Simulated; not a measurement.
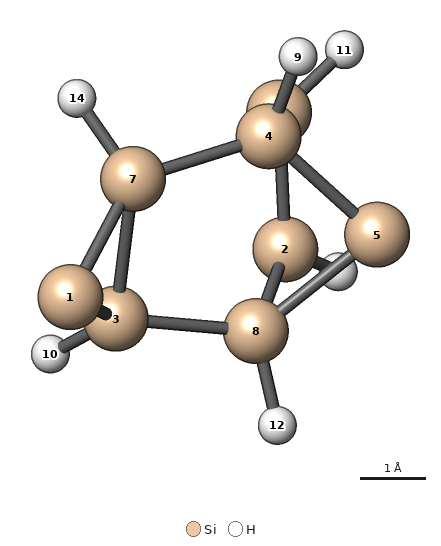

*The input geometry (ball-and-stick view, seen at a tilt; atoms are numbered from 1 in the order of the input).*

## Run report: Si$_{8}$H$_{6}$, single-point calculation

System: Si$_{8}$H$_{6}$, multiplicity 5.
Method: UKS SPW92/pcseg-2.

Some settings of this run were made unusual or wrong on purpose. The geometry comes from this level: PBE-D4/def2-SVP. Figures and captions count atoms from 1; the log counts them from 0 in places.

### Input file
```yaml
crystal:
  periodic: [false, false, false]
  atoms:
    - {symbol: Si, position_ang: [-0.173158, 3.824128, 0.672393]}
    - {symbol: Si, position_ang: [-1.053952, -1.912824, -0.844194]}
    - {symbol: Si, position_ang: [-1.156680, 2.015925, -0.365176]}
    - {symbol: Si, position_ang: [1.518549, -0.194394, 0.843020]}
    - {symbol: Si, position_ang: [-0.229712, -1.615783, 1.662807]}
    - {symbol: Si, position_ang: [1.189023, -1.825156, -0.767291]}
    - {symbol: Si, position_ang: [1.214748, 2.033822, 0.186995]}
    - {symbol: Si, position_ang: [-1.688737, -0.126712, 0.445093]}
    - {symbol: H, position_ang: [2.896273, -0.334185, 1.444570]}
    - {symbol: H, position_ang: [-1.931055, 2.268919, -1.637979]}
    - {symbol: H, position_ang: [1.901556, -3.160264, -0.711914]}
    - {symbol: H, position_ang: [-3.156970, -0.194844, 0.786152]}
    - {symbol: H, position_ang: [-1.773386, -3.209299, -1.113066]}
    - {symbol: H, position_ang: [2.443500, 2.430655, -0.601411]}
basis:
  gaussian: {orbitals: pcseg-2}
magnetization: {spin_polarized: true, initial_magnetization: 4}
hamiltonian: {xc: {name: SPW92}}
scf: {omitted_lower_state_checks: [starts]}
output: {forces: true}
```

Hardware: 4 threads of Arm Neoverse V1, 23 GiB of memory available, shared host.

Command:
```bash
dft run in.yaml --threads 4 --pin off --events-out ev --progress --plain --max-ram 4787MiB
```

### The program's output
```
Functional definition: SPW92
  name "SPW92"
  cite "Dirac, Proc. Camb. Phil. Soc. 26, 376 (1930) doi:10.1017/S0305004100016108"
  cite "Slater, Phys. Rev. 81, 385 (1951) doi:10.1103/PhysRev.81.385"
  cite "Perdew & Wang, Phys. Rev. B 45, 13244 (1992) doi:10.1103/PhysRevB.45.13244"
  exchange = slater_x
  correlation = pw_c
these checks for a lower state are left out or cut short: starts
2376 factors; their error is unknown
mean field evaluation 1: about -62857.8394 eV, gradient 3.1e1 eV
mean field evaluation 2: about -62827.8804 eV, gradient 7.1e1 eV
mean field evaluation 4: about -62863.6322 eV, gradient 1.4e1 eV
mean field evaluation 8: about -62865.3907 eV, gradient 1.3e0 eV
mean field evaluation 16: about -62865.2824 eV, gradient 5.3e-2 eV
mean field evaluation 32: about -62865.2825 eV, gradient 5.5e-5 eV
mean field -62865.28246148 eV, -2310.2565188404 hartree, gradient 7.7e-6 eV, S^2 6.005819; 0 other end points of the search recorded, 0 dependent functions left out
the calculation of the forces begins
reference -62865.28252573 eV, -2310.2565212017 hartree; 61, 57 occupied and 295, 299 virtual orbitals, 2376 factors
Total energy: -62865.28252573 eV, -2310.2565212017 hartree
Atom 0 at    -0.173158     3.824128     0.672393 Å, force    -0.088282    -0.687965     0.559424 eV/Å
Atom 1 at    -1.053952    -1.912824    -0.844194 Å, force    -0.553461    -0.341012     0.164031 eV/Å
Atom 2 at    -1.156680     2.015925    -0.365176 Å, force     0.064042     0.262603    -0.174592 eV/Å
Atom 3 at     1.518549    -0.194394     0.843020 Å, force     0.392348    -0.239928     1.169142 eV/Å
Atom 4 at    -0.229712    -1.615783     1.662807 Å, force    -0.087609     1.479809    -1.729328 eV/Å
Atom 5 at     1.189023    -1.825156    -0.767291 Å, force     1.007245    -0.187882    -0.755083 eV/Å
Atom 6 at     1.214748     2.033822     0.186995 Å, force     0.013522     0.299775    -0.229125 eV/Å
Atom 7 at    -1.688737    -0.126712     0.445093 Å, force    -0.715307    -0.057383     0.996002 eV/Å
Atom 8 at     2.896273    -0.334185     1.444570 Å, force    -0.108476    -0.161359    -0.032942 eV/Å
Atom 9 at    -1.931055     2.268919    -1.637979 Å, force     0.260674    -0.264535    -0.165743 eV/Å
Atom 10 at     1.901556    -3.160264    -0.711914 Å, force    -0.004860     0.189880     0.341978 eV/Å
Atom 11 at    -3.156970    -0.194844     0.786152 Å, force     0.084428    -0.192959    -0.039418 eV/Å
Atom 12 at    -1.773386    -3.209299    -1.113066 Å, force    -0.096378     0.179474     0.193478 eV/Å
Atom 13 at     2.443500     2.430655    -0.601411 Å, force    -0.167886    -0.278518    -0.297823 eV/Å
Dipole moment:    -0.093374    -0.184079     0.056071 e Å
Checks for a lower state left out: starts
```

### What the run reported

| quantity | value |
| --- | --- |
| outcome | converged |
| total energy | −62865.2825 eV |
| ⟨S²⟩ | 6.006 |
| SCF solution under orbital rotations | stable |
| largest force (length of the vector) | 2.278 eV/Å |
| dipole moment | 1.03 D |
| wall time | 21 s (CPU time 77 s) |
| peak memory | 1.9 GiB |

### What went wrong

A setting was made wrong on purpose: spin. The run converged all the same; its numbers are those of the faulty input and shouldn't be used.
